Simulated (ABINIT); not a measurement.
# How the atoms sit in ZnCu

ZnCu, cubic, space group Pm3̄m (No. 221), with a = 2.965 Å. Cell and atoms were relaxed with PBE in ABINIT.

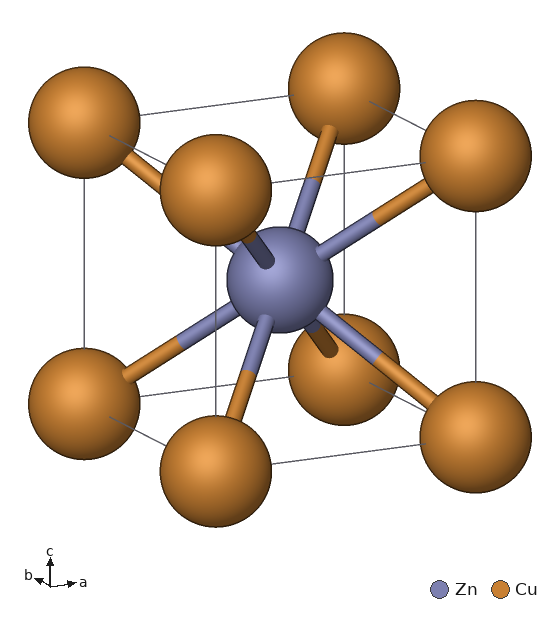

An atom on a face belongs half to this cell, one on an edge a quarter and one at a corner an eighth, since the neighbouring cells share it. That gives:

| element | place | drawn | share of each | atoms |
| --- | --- | --- | --- | --- |
| Zn | inside | 1 | 1 | 1 |
| Cu | at a corner | 8 | 1/8 | 1 |

So the cell holds 1 Zn and 1 Cu, which is one formula unit of ZnCu.

Its volume is 26.07 Å³ and the atoms in it weigh 128.93 u, so the density is 128.93 × 1.6605 / 26.07 = 8.21 g/cm³.

Measured cost: 25 s on 8 MPI ranks of AMD EPYC 9B45 (Zen 5), shared host (ABINIT, relax cell and atoms, PBE, ZnCu, 2 atoms, k-mesh 10×10×10, cutoff 544.2 eV).
